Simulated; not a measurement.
System: ThMg2 (Fd-3m), space group Fd-3m.

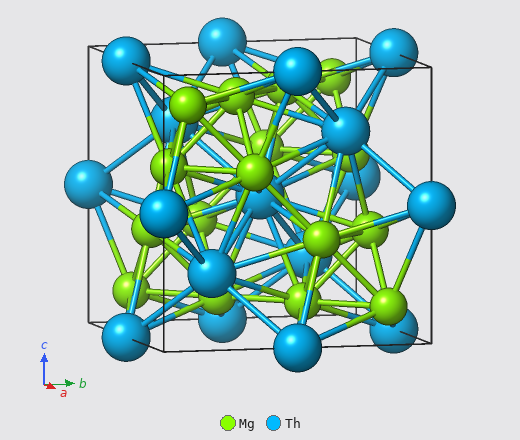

The structure (magnesium green, thorium blue). Some periodic images of atoms are drawn too.

The structure is cubic, space group Fd-3m (No. 227). The conventional cell has a = 8.570 Å, b = 8.570 Å, c = 8.570 Å, α = 90.00°, β = 90.00°, γ = 90.00°. Nearest to Mg lie 6 Mg at 3.03 Å and 6 Th at 3.55 Å. Th has 12 Mg at 3.55 Å and 4 Th at 3.71 Å nearest. Farther neighbours are not listed.

```xyz
6
Lattice="0.0000 4.2850 4.2850 4.2850 0.0000 4.2850 4.2850 4.2850 0.0000" Properties=species:S:1:pos:R:3 pbc="T T T"
Mg    5.3563    5.3563    5.3563
Mg    5.3563    3.2138    3.2138
Mg    3.2138    3.2138    5.3563
Mg    3.2138    5.3563    3.2138
Th    0.0000    0.0000    0.0000
Th    2.1425    2.1425    2.1425
```

Level of theory: DFT PBEsol, scalar-relativistic, plane waves, PAW. Settings: cutoff 420 eV, 8×8×8 k-mesh, 2×2×2 q-mesh, Methfessel-Paxton occupations, smearing width 0.2 eV. The volume was held at that of the database entry and not relaxed, so the modes belong to a cell under -1.92 GPa at this level. With no gap, or one that is small against the smearing, the frequencies hang on the k mesh and the smearing, most of all near Kohn anomalies. Spin-orbit coupling is left out, which can matter for the heavy elements here. A phonon run warned that its eigensolver left some bands unconverged in a pass.

Phonopy on the run's constants, 11x11x11 mesh, Gaussian sigma 2.6 cm-1. Interpolated from a 2×2×2 q mesh.

Q: Give the partial phonon density of states against wavenumber at this level of theory.

The top quarter of the spectrum is 100 % motion of Mg, the lightest element. Distinct peaks of the partial phonon density of states (Mg) stand at 141, 152, 161, 172 and 202 cm⁻¹; the one at 141 cm⁻¹ is strongest.

The partial phonon density of states has structure finer than the step of the table below, so its rows give means over 25 cm⁻¹, whole bins alone (the curve runs from -10 to 348 cm⁻¹). Peaks (cm⁻¹: height): Mg 141.0: 0.168, 152.2: 0.148, 161.2: 0.157, 172.5: 0.130, 201.8: 0.109, 224.3: 0.0973, 298.7: 0.0320; Th 57.6: 0.276.

Partial phonon density of states against wavenumber; means over each step; values in 1/cm⁻¹/cell:

```
wavenumber (cm⁻¹)       Mg       Th
               25  0.00201   0.0185
               50  0.00398    0.199
               75   7.1e-5   0.0160
              100        0        0
              125  0.00756   4.6e-4
              150    0.127  0.00348
              175   0.0917  0.00123
              200   0.0854   6.6e-4
              225   0.0701   2.2e-4
              250   0.0458   9.6e-5
              275   0.0154        0
              300   0.0259        0
              325  0.00499        0
```

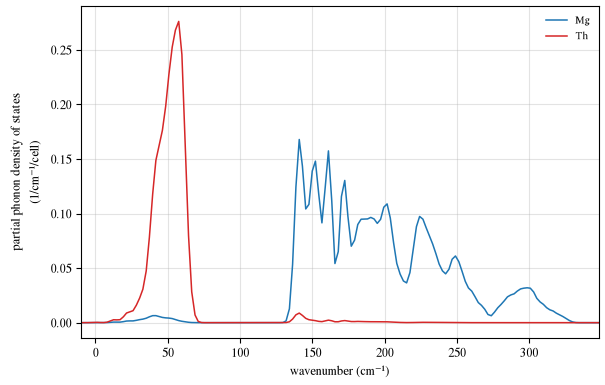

Partial phonon density of states, plotted against wavenumber.

Run time: 6.8 min on 4 threads of Arm Neoverse V2, shared host (DFPT phonons, PBEsol, ThMg2, 6 atoms, k-mesh 8×8×8, cutoff 420 eV, q-mesh 2×2×2).

[Logs are printed without paths, hosts, clocks, repeated set-up lines and the standing remarks that a program may print on its own settings, such as how far it seeks lower states.]

[Hosts, paths, dates, database ids (printed as entryN), source tags and the programs' standing remarks are cut or masked in the printed files.]
